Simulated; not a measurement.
# Geometry relaxation, with input and output: WS₂ (part 1 of 2)

WS₂ (3 atoms in the cell), computed with DFT PBE+D3(BJ), scalar-relativistic, plane waves, PAW, PAW set soft_1, no spin polarisation.

The structure derives from a Materials Project entry. Figures and captions count atoms from 1; the log counts them from 0 in places.

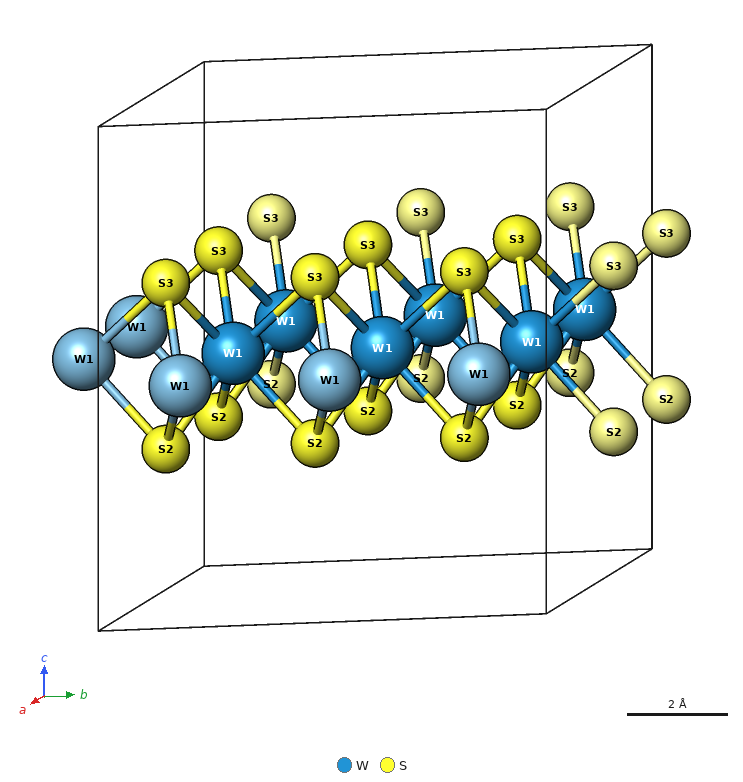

Figure 1. The starting structure (ball-and-stick view of the 2 × 3 repeat of the cell, with the vacuum cut short, seen slightly off an axis; neighbours outside the cell are drawn fainter; atoms are numbered from 1 in the order of the input). Near neighbours in the crystal (not all of them lie inside the picture): W has 6 S at 2.46 Å; S has 3 W at 2.46 Å.

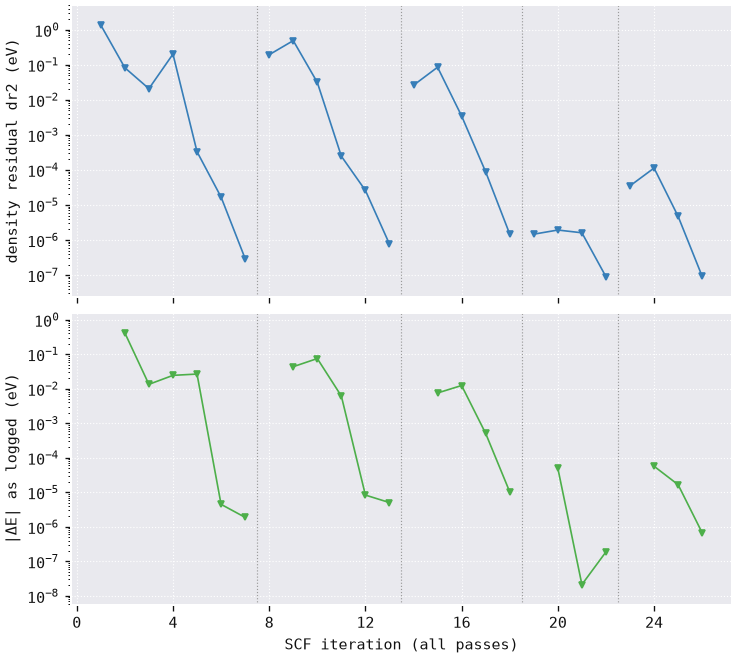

Figure 2. Convergence of the self-consistent field: density residual dr2 and size of the energy change against the SCF iteration. The dotted lines part the SCF passes of the relaxation: geometry steps, rejected trials and re-solves on a re-selected basis. The 5 passes take 4 to 7 iterations each, 26 in all.

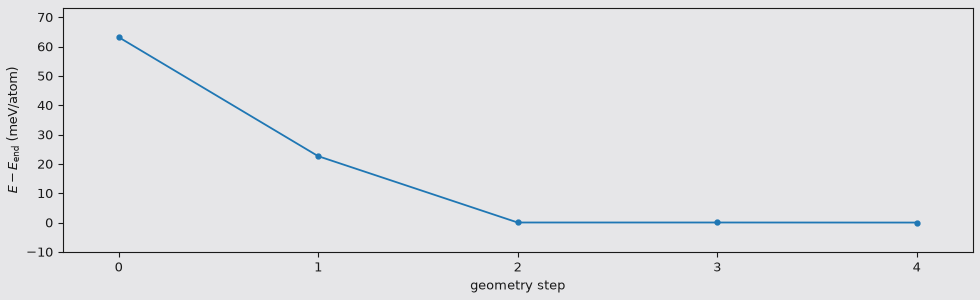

Figure 3. Progress of the relaxation, step by step (the first geometry is step 0 here and step 1 in the log).

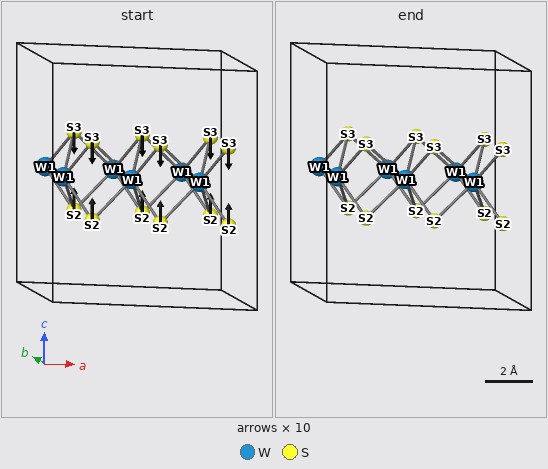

Figure 4. Before (left) and after (right) the relaxation, at one scale (ball-and-stick view of the 3 × 2 repeat of the cell, with the vacuum cut short, seen slightly off an axis). The black arrows give the displacements, magnified 10 times. Over 4 geometry steps the energy falls by 63.2 meV per atom. The largest force component goes from 1.8 to 0.0034 eV/Å. The largest moves, 0.10 Å, are those of S2 and S3. W stays in place. The cell stays as it was. Among the contacts that change: W1–S2 2.460 → 2.391 Å. Among the angles that change: S2–W1–S3 88.6° → 85.1°, S2–W1–S2 76.6° → 79.2°, W1–S3–W1 76.6° → 79.2°. The space group stays P-6m2 (No. 187). (Atoms are counted from 1 in the order of the input.)

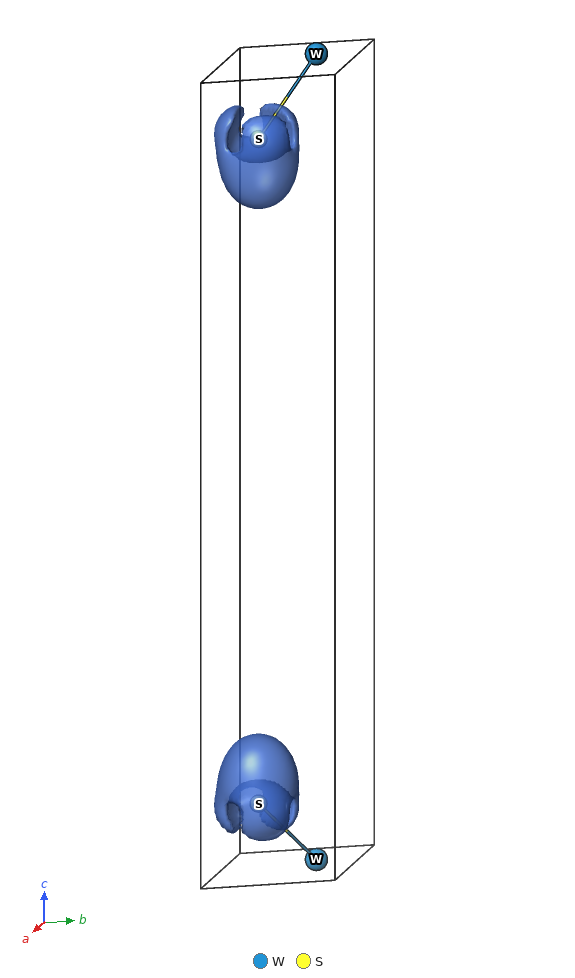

Figure 5. Isosurface of the electron localisation function at 0.8 (blue), seen slightly off an axis. Core shells and regions of very low density are left out. Sticks mark near contacts. The outline is the cell set on symmetry axes. Along the contacts the grid gives the following. W–S (2.39 Å): the ELF is about 0.45 at the midpoint. The fields are those of the smooth PAW valence density.

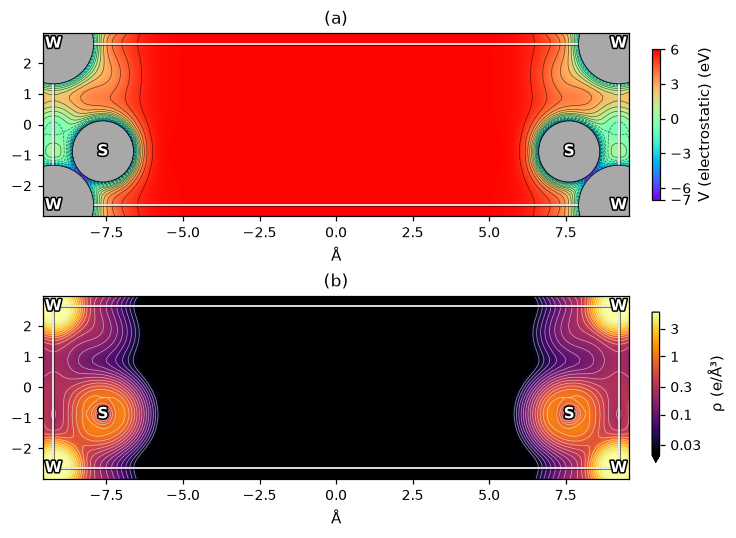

Figure 6. (a) electrostatic potential energy of an electron; (b) valence pseudo-density on the (110) plane of the conventional cell. Grey discs, where drawn, cover atomic cores. Atoms in the plane: W and S. W–S (2.39 Å): the density is about 0.65 e/Å³ at the midpoint. The density dies away to nearly zero in the voids. Outside the cores the potential energy rises away from the atoms and is highest about 2.6 Å from the nearest atoms; outside the discs it spans about 12 eV, and its zero is arbitrary.

The input that produced these results follows, with the program's output.

## Input
```yaml
crystal:
  lattice:
    - [3.0493, 0.0, 0.0]
    - [-1.52465, 2.6407712638, 0.0]
    - [0.0, 0.0, 18.4644]
  atoms:
    - { symbol: W, position: [0.3333333333, 0.6666666667, 0.0] }
    - { symbol: S, position: [0.6666666667, 0.3333333333, 0.9069649217] }
    - { symbol: S, position: [0.6666666667, 0.3333333333, 0.0930350783] }
basis:
  ecutwfc: 420
kpoints:
  mp_grid: { grid: [12, 12, 2] }
hamiltonian:
  xc: pbe
  pseudopotentials: { kind: paw, paw: { folder: soft_1 } }
  dispersion: d3bj
scf:
  occupations: { method: gaussian, width: 0.05 }
output:
  forces: true
  stress: true
  eigenvalues: true
  write_density: true
  write_potential: true
  elf: true
  volumetric_format: npy
relax:
  adjacent_minimum: "off"
  f_tol: 0.01
  max_steps: 30
```

Command:
```bash
dft run input.yaml --threads 1 --pin off --max-ram 2048MiB --backend cpu --events-out ev --progress --plain --runs-dir out
```

## What the program printed
```
Warning: output.stress: scf.convergence.dr2_threshold = 1e-7 eV (the SCF's general default) is looser than the 3e-10 eV advised for a printed stress (1e-10 eV for each atom of the cell: 3). What an SCF threshold leaves in a stress goes as its square root, and in the free energy as the threshold itself, and one threshold admits the most on a small cell: of the crystals measured, under no hybrid functional and no lock of the moments, on runs that ended without the residual-converged pass, on stresses that held no estimate of that error, the worst erred by over 100 MPa in a component at 1e-7 eV an atom and by under 5 at 1e-10. Every solve of this run answers to scf.convergence.dr2_threshold, and the tensor of one is reported: a single SCF on the reported geometry and on this run's grids (its basis.xc_grid and basis.ecutrho_ratio typed), with scf.convergence.dr2_threshold at 3e-10 eV or tighter, prints it and tightens no other solve. Else set scf.convergence.dr2_threshold to 3e-10 eV or tighter. The threshold is an SCF's pass mark: one that does not reach it within its budget of iterations ends unconverged, or closes short of it on a stop that the run arms, and scf.convergence.dr2_threshold's page says what that costs each kind of run
Engine: dft, aarch64-unknown-linux-gnu
Pseudopotentials: kind: paw
Pseudopotential: W, paw, valence charge 14, recommended cutoff 420 eV (normal), [file]
Pseudopotential: S, paw, valence charge 6, recommended cutoff 420 eV (normal), [file]
Functional definition: PBE
  parameter kappa = 0.804
  parameter beta = 0.06672455060314922
  exchange = pbe_x(kappa = kappa, mu = beta*pi^2/3)
  correlation = pbe_c(beta = beta)
Crystal: 3 atoms, lattice volume = 148.685 Å³
Basis set: ecut = 420 eV, 2881 PW (Γ), exchange–correlation on 48×48×250 points (8 copies of the dense FFT grid, shifted against one another)
Bands: 17, of which v1, the nominal top of the filled ones, is band 13 counted from 1 (12 counted from 0)
Symmetry: 12 space group operations
Space group: P-6m2 (ITA 187), of the structure as read, at distance tolerance 5.3e-5 Å
k-points: 38 of 288 (time reversal used)
Non-local potential: W, projectors of the file, l = 0: 3, l = 1: 2, l = 2: 2, l = 3: 1
Non-local potential: S, projectors of the file, l = 0: 2, l = 1: 2, l = 2: 1
PAW form: soft (Blöchl's): semilocal exchange-correlation on the pseudo side does not see the compensation charge
PAW one-centre angular grid: W, 590 points (default); XC on 64 Gauss nodes
PAW one-centre angular grid: S, 110 points (default); XC on 64 Gauss nodes
Initial density: superposition of atomic densities (neutral atoms: chi_scale 0, normalization atom)
Initial wavefunctions: pseudopotential atomic-orbital guess
Functional: x = pbe(κ = 0.804, μ = 0.2195149727645171), c = pbe(β = 0.06672455060314922)
SCF iter   1: F=—  HF=-12193.568027 eV  |F-HF|=—  |Δ(HF+E_count)|=         —  Δρ=2.65e-2  dr2=1.35e0  ethr=3.10e-3  ⟨swp⟩=11.3  Hψ=5398  notcnv=0
preconditioner: auto → none  [insulator: Δε(μ)=1.512 eV  Ē_g=8.869 eV  σ=0.050 eV  W_gap=1.00  n_scr=10 (ndim 8)  ℏωp=12.9 eV  f_vac=0.612  D(μ)=0.00/eV (n_scr^D=0)  ε∞_Penn≈3.1]
SCF iter   2: F=—  HF=-12193.154709 eV  |F-HF|=—  |Δ(HF+E_count)|=   4.13e-1  Δρ=1.00e-2  dr2=8.20e-2  ethr=3.10e-3  ⟨swp⟩=4.1  Hψ=1956  notcnv=0
SCF iter   3: F=—  HF=-12193.141266 eV  |F-HF|=—  |Δ(HF+E_count)|=   1.34e-2  Δρ=4.61e-3  dr2=2.08e-2  ethr=3.16e-4  ⟨swp⟩=2.4  Hψ=1106  notcnv=0
SCF iter   4: F=—  HF=-12193.165670 eV  |F-HF|=—  |Δ(HF+E_count)|=   2.44e-2  Δρ=5.70e-3  dr2=2.01e-1  ethr=8.02e-5  ⟨swp⟩=3.9  Hψ=1651  notcnv=0  recentre
SCF iter   5: F=—  HF=-12193.139118 eV  |F-HF|=—  |Δ(HF+E_count)|=   2.66e-2  Δρ=7.13e-4  dr2=3.31e-4  ethr=8.02e-5  ⟨swp⟩=3.9  Hψ=1633  notcnv=0
SCF iter   6: F=—  HF=-12193.139114 eV  |F-HF|=—  |Δ(HF+E_count)|=   4.48e-6  Δρ=1.26e-4  dr2=1.68e-5  ethr=1.27e-6  ⟨swp⟩=2.3  Hψ=1190  notcnv=0
SCF iter   7: F=-12193.139116 eV  HF=-12193.139116 eV  |F-HF|=1.06e-8  |Δ(HF+E_count)|=   1.88e-6  Δρ=1.86e-5  dr2=2.96e-7  ethr=9.62e-9  ⟨swp⟩=17.4  Hψ=7035  notcnv=0
SCF 1 converged in 7 iterations: F = -12193.139116 eV  dr2 = 2.96e-7
  greatest PAW one-centre occupation: 0.999 electrons in one spin orbital (limit 2), on the W atom at site 0 (counted from 0), in its partial waves of l = 0
relax step   1: F+E_penalty+E_count = -12193.13911563 eV  Δ(F+E_penalty+E_count) = +0.000e0 eV  max|allowed force component| = 1.800e0 eV/Å  Δτ_max = 0.0000 Å  (7 SCF iters, dr2 threshold 2.50e-6 eV, accepted)
Initial density: handed on by an earlier stage of this run
Initial wavefunctions: those handed on with the density
iter 1 solved again at ethr=6.42e-4 eV; its pass at ethr=3.10e-3 eV (dr2=1.67e-1 eV) is discarded
```

Run time: the PBE+D3(BJ) relaxation behind this (3 atoms in its input) took 94 s (wall time) on one thread of Arm Neoverse N1, with a peak memory of 0.4 GiB. The host was shared with other jobs. The program was a development build.
